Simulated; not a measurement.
# GePd (Pnma): electron–phonon coupling and resistivity

The plan: relax GePd (Pnma), check its phonons, and, if the lattice is stable, compute its Eliashberg function and ρ(T).

Method: DFT LDA, scalar-relativistic, plane waves, PAW; PAW set soft_1.

**Measured values to reproduce.**

For PdGe (polycrystalline, solid-state reaction), “Strong Electron-Phonon Coupling Superconductivity Induced by a Low-lying Phonon in IrGe” (2018, arxiv:1803.07238) gives, by low-temperature specific heat fit below 6 K: Sommerfeld coefficient γ (normal-state electronic coefficient, per mol formula unit) 1.45 mJ/(mol K²).

**1. Set-up**

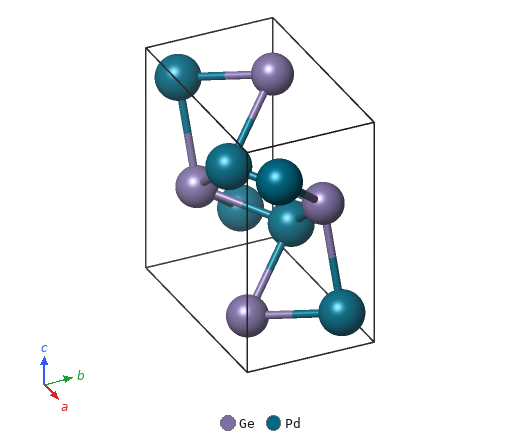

The starting structure, seen from a free direction (germanium purple, palladium blue). Some periodic images of atoms are drawn too.

Coordinates:

```cif
data_structure
_symmetry_space_group_name_H-M 'P 1'
_symmetry_Int_Tables_number 1
_cell_length_a 5.7820
_cell_length_b 3.4810
_cell_length_c 6.2590
_cell_angle_alpha 90.000
_cell_angle_beta 90.000
_cell_angle_gamma 90.000
_cell_volume 125.98
loop_
_atom_site_label
_atom_site_type_symbol
_atom_site_fract_x
_atom_site_fract_y
_atom_site_fract_z
_atom_site_occupancy
Ge1 Ge 0.81000 0.75000 0.57500 1
Ge2 Ge 0.19000 0.25000 0.42500 1
Ge3 Ge 0.69000 0.25000 0.07500 1
Ge4 Ge 0.31000 0.75000 0.92500 1
Pd5 Pd 0.99500 0.75000 0.16600 1
Pd6 Pd 0.00500 0.25000 0.83400 1
Pd7 Pd 0.50500 0.25000 0.66600 1
Pd8 Pd 0.49500 0.75000 0.33400 1
```

**2. Rough relaxation**

Large forces or a large pressure at the start call for a first relaxation with loose thresholds.

File input.yaml:

```yaml
crystal:
  lattice:
    - [5.782, 0.0, 0.0]
    - [0.0, 3.481, 0.0]
    - [0.0, 0.0, 6.259]
  atoms:
    - { symbol: Ge, position: [0.81, 0.75, 0.575] }
    - { symbol: Ge, position: [0.19, 0.25, 0.425] }
    - { symbol: Ge, position: [0.69, 0.25, 0.075] }
    - { symbol: Ge, position: [0.31, 0.75, 0.925] }
    - { symbol: Pd, position: [0.995, 0.75, 0.166] }
    - { symbol: Pd, position: [0.005, 0.25, 0.834] }
    - { symbol: Pd, position: [0.505, 0.25, 0.666] }
    - { symbol: Pd, position: [0.495, 0.75, 0.334] }
kpoints:
  mp_grid: { grid: [4, 6, 4] }
hamiltonian:
  xc: lda
  pseudopotentials: { kind: paw, paw: { folder: soft_1 }, xc_functional: pbe }
scf:
  occupations: { method: gaussian, width: 0.1 }
output:
  forces: true
  stress: true
  eigenvalues: true
relax:
  adjacent_minimum: "off"
  f_tol: 0.05
  max_steps: 80
  cell: { stress_tol: 0.5 }
```

Command:

```sh
$ dft run input.yaml --threads 4 --pin off --max-ram 20480MiB --backend cpu --events-out ev --progress --plain --runs-dir out
```

Numbers of over 12 decimals in the logs are rounded to 6 here.

What it wrote:

```text
The last accepted step is kept in <dir> (removed where the run ends without a failure and the disk answers)
Engine: dft, aarch64-unknown-linux-gnu
Pseudopotentials: kind: paw
Pseudopotential: Ge, paw, valence charge 14, recommended cutoff 420 eV (normal), soft_1/Ge.paw
Pseudopotential: Pd, paw, valence charge 18, recommended cutoff 420 eV (normal), soft_1/Pd.paw
Functional definition: SPW92
  exchange = slater_x
  correlation = pw_c
Crystal: 8 atoms, lattice volume = 125.976 Å³
Basis set: ecut = 420 eV, 2453 PW (Γ)
Bands: 77, of which v1, the nominal top of the filled ones, is band 64 counted from 1 (63 counted from 0)
Symmetry: 8 space group operations
Space group: Pnma (ITA 62), of the structure as read, at distance tolerance 5.0e-5 Å
k-points: 36 of 96
Non-local potential: Ge, projectors of the file, l = 0: 2, l = 1: 2, l = 2: 3, l = 3: 1
Non-local potential: Pd, projectors of the file, l = 0: 2, l = 1: 2, l = 2: 2, l = 3: 1
PAW form: soft (Blöchl's): semilocal exchange-correlation on the pseudo side does not see the compensation charge
PAW frozen core: Ge, regenerated for the run's functional, and the local potential with it (the file was generated under x = pbe(κ = 0.804, μ = 0.219515), c = pbe(β = 0.066725))
PAW frozen core: Pd, regenerated for the run's functional, and the local potential with it (the file was generated under x = pbe(κ = 0.804, μ = 0.219515), c = pbe(β = 0.066725))
PAW one-centre angular grid: Ge, 590 points (default); XC on 64 Gauss nodes
PAW one-centre angular grid: Pd, 590 points (default); XC on 64 Gauss nodes
Initial density: superposition of atomic densities (chi_scale 0.1, normalization cell, long waves kept (reshape's long-wave potential 0.00 eV rms))
Initial wavefunctions: pseudopotential atomic-orbital guess
Functional: x = slater, c = lda
SCF iter   1: F=—  HF=-44259.790669 eV  |F-HF|=—  |Δ(HF+E_count)|=         —  Δρ=2.13e-1  dr2=8.23e1  ethr=3.10e-3  ⟨swp⟩=5.2  Hψ=10045  notcnv=0  defer=3
preconditioner: auto → Kerker (q_TF=auto, 2.736 Å⁻¹)  [metal: Δε(μ)=0.013 eV  Ē_g=17.658 eV  σ=0.100 eV  W_gap=0.07  n_scr=42 (ndim 8)  ℏωp=32.4 eV  f_vac=0.000  D(μ)=3.12/eV (n_scr^D=20)]
SCF iter   2: F=—  HF=-44248.613189 eV  |F-HF|=—  |Δ(HF+E_count)|=    1.12e1  Δρ=9.56e-2  dr2=1.91e1  ethr=3.10e-3  ⟨swp⟩=2.9  Hψ=5913  notcnv=0  defer=194
SCF iter   3: F=—  HF=-44245.168625 eV  |F-HF|=—  |Δ(HF+E_count)|=    3.44e0  Δρ=1.98e-2  dr2=9.77e-1  ethr=3.10e-3  ⟨swp⟩=2.2  Hψ=4305  notcnv=0  defer=201
SCF iter   4: F=—  HF=-44244.965098 eV  |F-HF|=—  |Δ(HF+E_count)|=   2.04e-1  Δρ=5.30e-3  dr2=5.65e-2  ethr=7.63e-4  ⟨swp⟩=2.0  Hψ=4722  notcnv=0  defer=201
SCF iter   5: F=—  HF=-44244.926899 eV  |F-HF|=—  |Δ(HF+E_count)|=   3.82e-2  Δρ=2.58e-3  dr2=1.45e-2  ethr=4.41e-5  ⟨swp⟩=2.0  Hψ=3961  notcnv=0  defer=201
SCF iter   6: F=—  HF=-44244.921686 eV  |F-HF|=—  |Δ(HF+E_count)|=   5.21e-3  Δρ=7.91e-4  dr2=1.48e-3  ethr=1.13e-5  ⟨swp⟩=2.0  Hψ=4277  notcnv=0  defer=201
SCF iter   7: F=—  HF=-44244.921310 eV  |F-HF|=—  |Δ(HF+E_count)|=   3.75e-4  Δρ=1.77e-4  dr2=4.51e-5  ethr=1.16e-6  ⟨swp⟩=2.0  Hψ=3568  notcnv=0  defer=201
SCF iter   8: F=—  HF=-44244.921310 eV  |F-HF|=—  |Δ(HF+E_count)|=   2.29e-7  Δρ=5.04e-5  dr2=3.58e-6  ethr=3.52e-8  ⟨swp⟩=2.2  Hψ=3899  notcnv=0  defer=201
SCF iter   9: F=—  HF=-44244.921310 eV  |F-HF|=—  |Δ(HF+E_count)|=   6.13e-7  Δρ=8.91e-6  dr2=1.05e-7  ethr=2.79e-9  ⟨swp⟩=2.0  Hψ=3569  notcnv=0  defer=201
SCF iter  10: F=-44244.921310 eV  HF=-44244.921310 eV  |F-HF|=2.87e-9  |Δ(HF+E_count)|=   1.69e-8  Δρ=1.84e-6  dr2=4.31e-9  ethr=7.81e-11  ⟨swp⟩=10.6  Hψ=11028  notcnv=0
SCF 1 converged in 10 iterations: F = -44244.921310 eV  dr2 = 4.31e-9
  greatest PAW one-centre occupation: 0.999 electrons in one spin orbital (limit 2), on the Pd atom at site 5 (counted from 0), in its partial waves of l = 0
relax step   1: F+E_penalty+E_count = -44244.92130952 eV  Δ(F+E_penalty+E_count) = +0.000e0 eV  max|allowed force component| = 2.192e0 eV/Å  Δτ_max = 0.0000 Å  P = -0.422 GPa  Ω = 125.976 Å³  (10 SCF iters, dr2 threshold 1.00e-7 eV, accepted)
Crystal: 8 atoms, lattice volume = 121.020 Å³
Basis set: ecut = 420 eV, 2349 PW (Γ)
Initial density: handed on by an earlier stage of this run
Initial wavefunctions: those handed on with the density
iter 1 solved again at ethr=4.63e-4 eV; its pass at ethr=3.10e-3 eV (dr2=5.93e-1 eV) is discarded
SCF iter   1: F=—  HF=-44245.721226 eV  |F-HF|=—  |Δ(HF+E_count)|=         —  Δρ=2.54e-2  dr2=5.93e-1  ethr=4.63e-4  ⟨swp⟩=1.8  Hψ=13538  notcnv=0
preconditioner: auto → Kerker (q_TF=auto, 2.754 Å⁻¹)  [metal: Δε(μ)=0.070 eV  Ē_g=17.706 eV  σ=0.100 eV  W_gap=0.38  n_scr=42 (ndim 8)  ℏωp=33.1 eV  f_vac=0.000  D(μ)=1.04/eV (n_scr^D=4)]
SCF iter   2: F=—  HF=-44245.604268 eV  |F-HF|=—  |Δ(HF+E_count)|=   1.17e-1  Δρ=1.39e-2  dr2=1.72e-1  ethr=4.63e-4  ⟨swp⟩=2.0  Hψ=3116  notcnv=0
preconditioner: auto → Resta (q_TF=auto, 2.754 Å⁻¹)  ε∞=4.5  [insulator: Δε(μ)=0.116 eV  Ē_g=17.706 eV  σ=0.100 eV  W_gap=0.59  n_scr=42 (ndim 8)  ℏωp=33.1 eV  f_vac=0.000  D(μ)=0.84/eV (n_scr^D=2)  ε∞_Penn≈4.5]
SCF iter   3: F=—  HF=-44245.555820 eV  |F-HF|=—  |Δ(HF+E_count)|=   4.84e-2  Δρ=1.75e-3  dr2=4.19e-3  ethr=1.34e-4  ⟨swp⟩=2.0  Hψ=4079  notcnv=0
SCF iter   4: F=—  HF=-44245.555186 eV  |F-HF|=—  |Δ(HF+E_count)|=   6.34e-4  Δρ=4.68e-4  dr2=1.87e-4  ethr=3.27e-6  ⟨swp⟩=2.0  Hψ=4450  notcnv=0
SCF iter   5: F=—  HF=-44245.555087 eV  |F-HF|=—  |Δ(HF+E_count)|=   9.94e-5  Δρ=1.74e-4  dr2=3.16e-5  ethr=1.46e-7  ⟨swp⟩=2.0  Hψ=4396  notcnv=0
SCF iter   6: F=—  HF=-44245.555049 eV  |F-HF|=—  |Δ(HF+E_count)|=   3.84e-5  Δρ=7.00e-5  dr2=4.22e-6  ethr=2.47e-8  ⟨swp⟩=2.0  Hψ=4455  notcnv=0
SCF iter   7: F=-44245.555048 eV  HF=-44245.555048 eV  |F-HF|=8.85e-8  |Δ(HF+E_count)|=   2.05e-7  Δρ=1.28e-5  dr2=1.63e-7  ethr=6.25e-10  ⟨swp⟩=6.8  Hψ=11099  notcnv=0
SCF 2 converged in 7 iterations: F = -44245.555048 eV  dr2 = 1.63e-7
  greatest PAW one-centre occupation: 0.999 electrons in one spin orbital (limit 2), on the Pd atom at site 7 (counted from 0), in its partial waves of l = 0
relax step   2: F+E_penalty+E_count = -44245.55504821 eV  Δ(F+E_penalty+E_count) = -6.337e-1 eV  max|allowed force component| = 3.012e-1 eV/Å  Δτ_max = 0.1487 Å  P = +3.481 GPa  Ω = 121.020 Å³  energy of the carried Pulay correction = +1.518e-3 eV  (7 SCF iters, dr2 threshold 8.00e-7 eV, accepted)
Crystal: 8 atoms, lattice volume = 124.650 Å³
Basis set: ecut = 420 eV, 2437 PW (Γ)
iter 1 solved again at ethr=5.26e-5 eV; its pass at ethr=3.10e-3 eV (dr2=6.73e-2 eV) is discarded
SCF iter   1: F=—  HF=-44245.629282 eV  |F-HF|=—  |Δ(HF+E_count)|=         —  Δρ=6.12e-3  dr2=6.78e-2  ethr=5.26e-5  ⟨swp⟩=1.1  Hψ=12832  notcnv=0
preconditioner: auto → Resta (q_TF=auto, 2.740 Å⁻¹)  ε∞=4.5  [insulator: Δε(μ)=0.268 eV  Ē_g=17.486 eV  σ=0.100 eV  W_gap=0.94  n_scr=42 (ndim 8)  ℏωp=32.6 eV  f_vac=0.000  D(μ)=0.37/eV (n_scr^D=0)  ε∞_Penn≈4.5]
SCF iter   2: F=—  HF=-44245.617693 eV  |F-HF|=—  |Δ(HF+E_count)|=   1.16e-2  Δρ=2.80e-3  dr2=1.44e-2  ethr=5.26e-5  ⟨swp⟩=1.0  Hψ=2772  notcnv=0
SCF iter   3: F=—  HF=-44245.614310 eV  |F-HF|=—  |Δ(HF+E_count)|=   3.38e-3  Δρ=6.15e-4  dr2=7.23e-4  ethr=1.13e-5  ⟨swp⟩=2.4  Hψ=3897  notcnv=0
SCF iter   4: F=—  HF=-44245.614112 eV  |F-HF|=—  |Δ(HF+E_count)|=   1.98e-4  Δρ=1.53e-4  dr2=2.05e-5  ethr=5.65e-7  ⟨swp⟩=2.0  Hψ=4473  notcnv=0
SCF iter   5: F=—  HF=-44245.614090 eV  |F-HF|=—  |Δ(HF+E_count)|=   2.21e-5  Δρ=6.09e-5  dr2=2.58e-6  ethr=1.60e-8  ⟨swp⟩=2.0  Hψ=4264  notcnv=0
SCF iter   6: F=-44245.614090 eV  HF=-44245.614090 eV  |F-HF|=4.52e-8  |Δ(HF+E_count)|=   6.47e-7  Δρ=1.26e-5  dr2=1.59e-7  ethr=6.25e-10  ⟨swp⟩=6.6  Hψ=11128  notcnv=0
SCF 3 converged in 6 iterations: F = -44245.614090 eV  dr2 = 1.59e-7
relax step   3: F+E_penalty+E_count = -44245.61408970 eV  Δ(F+E_penalty+E_count) = -5.904e-2 eV  max|allowed force component| = 8.539e-2 eV/Å  Δτ_max = 0.0230 Å  P = -1.783 GPa  Ω = 124.650 Å³  energy of the carried Pulay correction = +4.003e-4 eV  (6 SCF iters, dr2 threshold 8.00e-7 eV, accepted)
[...]
relax step   4: F+E_penalty+E_count = -44245.62361508 eV  Δ(F+E_penalty+E_count) = -9.525e-3 eV  max|allowed force component| = 2.285e-2 eV/Å  Δτ_max = 0.0278 Å  P = -0.598 GPa  Ω = 123.795 Å³  energy of the carried Pulay correction = +6.605e-4 eV  (6 SCF iters, dr2 threshold 8.00e-7 eV, accepted)
[...]
relax step   5: F+E_penalty+E_count = -44245.62610252 eV  Δ(F+E_penalty+E_count) = -2.487e-3 eV  max|allowed force component| = 1.193e-2 eV/Å  Δτ_max = 0.0098 Å  P = +0.006 GPa  Ω = 123.334 Å³  energy of the carried Pulay correction = +8.017e-4 eV  (6 SCF iters, dr2 threshold 8.00e-7 eV, accepted)
Initial wavefunctions: pseudopotential atomic-orbital guess (no wavefunctions were taken with the density)
iter 1 solved again at ethr=2.35e-8 eV; its pass at ethr=3.10e-3 eV (dr2=3.00e-5 eV) is discarded
SCF iter   1: F=—  HF=-44245.625303 eV  |F-HF|=—  |Δ(HF+E_count)|=         —  Δρ=4.19e-5  dr2=2.01e-7  ethr=2.35e-8  ⟨swp⟩=3.5  Hψ=15870  notcnv=0
preconditioner: auto → Resta (q_TF=auto, 2.745 Å⁻¹)  ε∞=4.5  [insulator: Δε(μ)=0.246 eV  Ē_g=17.562 eV  σ=0.100 eV  W_gap=0.92  n_scr=42 (ndim 8)  ℏωp=32.8 eV  f_vac=0.000  D(μ)=0.41/eV (n_scr^D=0)  ε∞_Penn≈4.5]
SCF iter   2: F=—  HF=-44245.625300 eV  |F-HF|=—  |Δ(HF+E_count)|=   3.02e-6  Δρ=2.25e-5  dr2=8.27e-8  ethr=1.57e-10  ⟨swp⟩=2.0  Hψ=4539  notcnv=0
SCF iter   3: F=—  HF=-44245.625300 eV  |F-HF|=—  |Δ(HF+E_count)|=   1.90e-7  Δρ=6.92e-6  dr2=9.74e-9  ethr=6.46e-11  ⟨swp⟩=2.3  Hψ=4410  notcnv=0
iter 4 did not close the SCF: its close was put off for the readings that it lacked (scf_convergence_deferred on its scf_iter line)
SCF iter   4: F=-44245.625300 eV  HF=-44245.625300 eV  |F-HF|=2.91e-11  |Δ(HF+E_count)|=   1.36e-8  Δρ=7.01e-7  dr2=2.97e-10  ethr=7.61e-12  ⟨swp⟩=2.0  Hψ=3492  notcnv=0
iter 5 did not close the SCF: its close was put off for the readings that it lacked (scf_convergence_deferred on its scf_iter line)
SCF iter   5: F=-44245.625300 eV  HF=-44245.625300 eV  |F-HF|=2.18e-11  |Δ(HF+E_count)|=  1.38e-10  Δρ=2.26e-7  dr2=3.79e-11  ethr=1.00e-12  ⟨swp⟩=2.0  Hψ=2914  notcnv=0
SCF iter   6: F=-44245.625300 eV  HF=-44245.625300 eV  |F-HF|=0.00e0  |Δ(HF+E_count)|=  3.64e-11  Δρ=4.87e-8  dr2=1.84e-12  ethr=1.00e-12  ⟨swp⟩=1.1  Hψ=5691  notcnv=0
SCF 6 converged in 6 iterations: F = -44245.625300 eV  dr2 = 1.84e-12
relax step   6: F+E_penalty+E_count = -44245.62530002 eV  Δ(F+E_penalty+E_count) = +8.025e-4 eV  max|allowed force component| = 1.201e-2 eV/Å  Δτ_max = 0.0000 Å  P = +0.009 GPa  Ω = 123.334 Å³  stress off target by 5.00e-2 GPa  SCF on the basis re-selected at this cell (its energy is not comparable with the rows above)  (6 SCF iters)
basis re-selected at this cell: Δ(F+E_penalty+E_count) = +8.025e-4 eV, ΔP = +0.003 GPa vs the last step (what re-selecting the basis moved, of the pressure what is left beyond the Pulay correction that the steps carried, after the strain that the cell walked since its last selection, with what the two solves' SCF thresholds leave and, on support functions, any second-order correction that the steps lacked; it is no m [...]
SCF converged after 6 iterations
Free energy (F): -44245.625300 eV
Harris-Foulkes:  -44245.625300 eV  (|F-HF|=0.00e0)
Internal energy: -44245.623232 eV  (E = F + TS)
E sigma→0 (E₀):  -44245.624266 eV
Entropy (-TS):   -0.002068 eV (-0.259 meV/atom)
Fermi energy:    16.704219 eV
--- Per-component energies (eV) ---
  E_band       = -1041.105418
  E_kinetic    = 2176.272497
  E_local      = -15381.021153  (includes V_loc(G=0)·N_el)
  E_nonlocal   = 2386.196854
  E_hartree    = 6821.542941
  E_xc         = -844.492314
  E_vxc        = -972.569376  (∫ρ·V_xc dr)
  E_paw        = -22468.813942  (= ΣΔE_a)
  E_vpaw       = -2893.071021  (= ΣTr[D̂ρ^β])
  E_aug_tail   = 0.000824  (compensation charges beyond the density's cutoff)
  E_ewald      = -16945.665181
  E_core_change = 10.356243  (= ΣΔE_core)
  E_smearing   = -0.002068  (= −TS)
  E_closure    = -0.000000  (closes the sum)
  Σ components = -44245.625300   (vs F -44245.625300, Δ=0.00e0)
--- Forces (eV/Å), atoms counted from 1 ---
  atom   1  Ge     0.01029571    -0.00000000    -0.00461813
  atom   2  Ge    -0.01029571     0.00000000     0.00461813
  atom   3  Ge    -0.01029571    -0.00000000    -0.00461813
  atom   4  Ge     0.01029571     0.00000000     0.00461813
  atom   5  Pd     0.00196650     0.00000000    -0.01201252
  atom   6  Pd    -0.00196650    -0.00000000     0.01201252
  atom   7  Pd    -0.00196650     0.00000000    -0.01201252
  atom   8  Pd     0.00196650    -0.00000000     0.01201252
  max |Σ_I F_I| component: 1.73e-18 eV/Å
--- Stress (GPa, compression-positive) ---
       -0.046200       0.000000      -0.000000
        0.000000       0.024174      -0.000000
       -0.000000      -0.000000       0.050009
  P = ⅓ Tr σ = 0.0093 GPa (0.093 kbar)
--- Band table (eV; the first three rows and the last of 36) ---
  k-point 0: bands = [... 60 lower, 14.3398, 15.0689, 15.3172, 16.1868, 17.1159, 17.5418, 20.4591, 20.4816, ... 9 higher]
  k-point 1: bands = [... 60 lower, 14.6360, 14.7552, 15.3870, 16.8673, 17.5814, 17.7033, 19.5234, 20.0207, ... 9 higher]
  k-point 2: bands = [... 60 lower, 14.7395, 14.7395, 16.2750, 16.2750, 18.1938, 18.1938, 18.8928, 18.8928, ... 9 higher]
  k-point 35: bands = [... 60 lower, 14.2906, 14.2906, 14.2906, 14.2906, 19.1112, 19.1112, 19.1112, 19.1112, ... 9 higher]
--- Relaxed structure (5 steps of the walk, 5 accepted, 1 SCFs on fresh bases) ---
  F+E_penalty+E_count = -44245.62530002 eV   max|allowed force component| = 1.201e-2 eV/Å   (the final SCF, on the basis selected at the relaxed cell)
  cell:  # Å, volume = 123.3338 Å³
    - [5.708518, 0, 0]
    - [0, 3.507730, 0]
    - [0, 0, 6.159315]
  atoms:
    - { symbol: Ge, position: [0.814995, 0.750000, 0.579403] }
    - { symbol: Ge, position: [0.185005, 0.250000, 0.420597] }
    - { symbol: Ge, position: [0.685005, 0.250000, 0.079403] }
    - { symbol: Ge, position: [0.314995, 0.750000, 0.920597] }
    - { symbol: Pd, position: [0.995004, 0.750000, 0.189465] }
    - { symbol: Pd, position: [0.00499594, 0.250000, 0.810535] }
    - { symbol: Pd, position: [0.504996, 0.250000, 0.689465] }
    - { symbol: Pd, position: [0.495004, 0.750000, 0.310535] }
```

Elapsed: 35 s, on 4 threads of Arm Neoverse V2, shared host; peak memory 0.66 GiB; 2.3 min of CPU time.

Step by step:

| step | energy less that of the first step (eV) | largest force component (eV/Å) | pressure (GPa) | volume (Å³) |
| --- | --- | --- | --- | --- |
| 1 | 0.0000 | 2.1920 | -0.42 | 125.98 |
| 2 | -0.6337 | 0.3012 | 3.48 | 121.02 |
| 3 | -0.6928 | 0.0854 | -1.78 | 124.65 |
| 4 | -0.7023 | 0.0228 | -0.60 | 123.79 |
| 5 | -0.7048 | 0.0119 | 0.01 | 123.33 |
| 6* | -0.7040 | 0.0120 | 0.01 | 123.33 |

Relaxation steps marked * repeat the geometry before them on a plane-wave basis chosen anew for their cell, so energy and pressure can jump there.

Forces are held to the 8 operations that the run works with; a distortion that breaks them can't arise in this run.

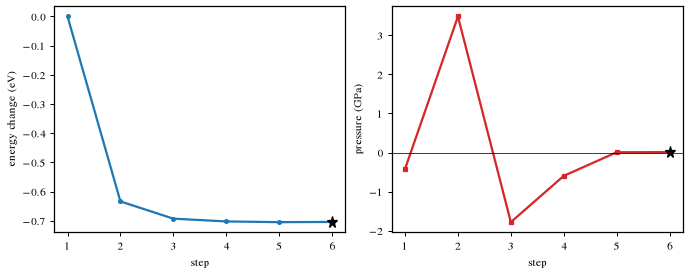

Energy and pressure along the relaxation. Stars mark steps on a basis chosen anew.

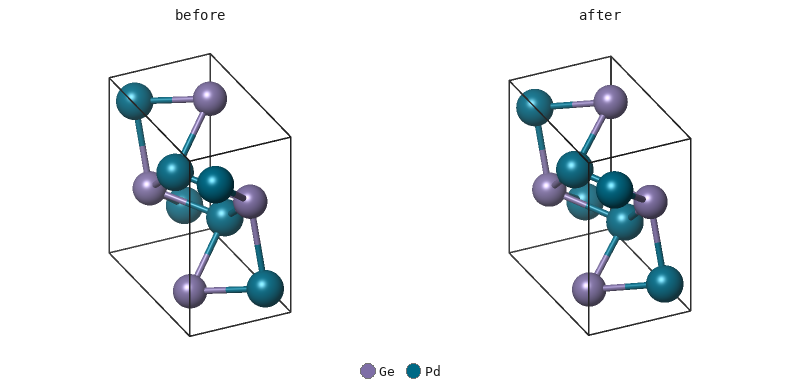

Before and after, at one scale.

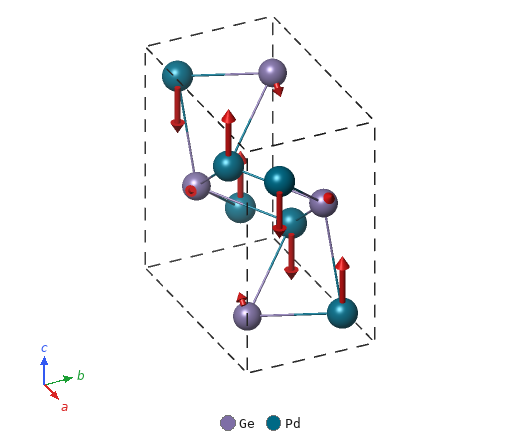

Displacements in the relaxation, exaggerated, measured against the changing cell; the longest in the cell stands for 0.14 Å. Some periodic images of atoms are drawn too.

| conventional cell, symmetrised | before | after | change |
| --- | --- | --- | --- |
| a (Å) | 5.782 | 5.709 | -1.3 % |
| b (Å) | 3.481 | 3.508 | +0.8 % |
| c (Å) | 6.259 | 6.159 | -1.6 % |
| volume (Å³/atom) | 15.75 | 15.42 | -2.1 % |

The atoms that moved most (Å, as changes of fractional coordinates times the final cell):

| atom | dx | dy | dz | length |
| --- | --- | --- | --- | --- |
| Pd5 | 0.000 | 0.000 | 0.145 | 0.145 |
| Pd8 | 0.000 | 0.000 | -0.145 | 0.145 |
| Pd7 | 0.000 | 0.000 | 0.145 | 0.145 |
| Pd6 | 0.000 | 0.000 | -0.145 | 0.145 |
| Ge2 | -0.029 | 0.000 | -0.027 | 0.039 |
| Ge4 | 0.029 | 0.000 | -0.027 | 0.039 |
| Ge3 | -0.029 | 0.000 | 0.027 | 0.039 |
| Ge1 | 0.029 | 0.000 | 0.027 | 0.039 |

This step gave:

```yaml
pressure: 0.009328 GPa
volume_per_atom: 15.42 Å³/atom
metallic_on_mesh: yes
gap_on_the_k_mesh: 0 eV
```

The largest force is now 0.012 eV/Å and the largest stress component 0.050 GPa.

(Part 1 of 3 ends here.)

[Logs are printed without paths, hosts, clocks, repeated set-up lines and the standing remarks that a program may print on its own settings, such as how far it seeks lower states.]

[Hosts, paths, dates, database ids (printed as entryN), source tags and the programs' standing remarks are cut or masked in the printed files.]
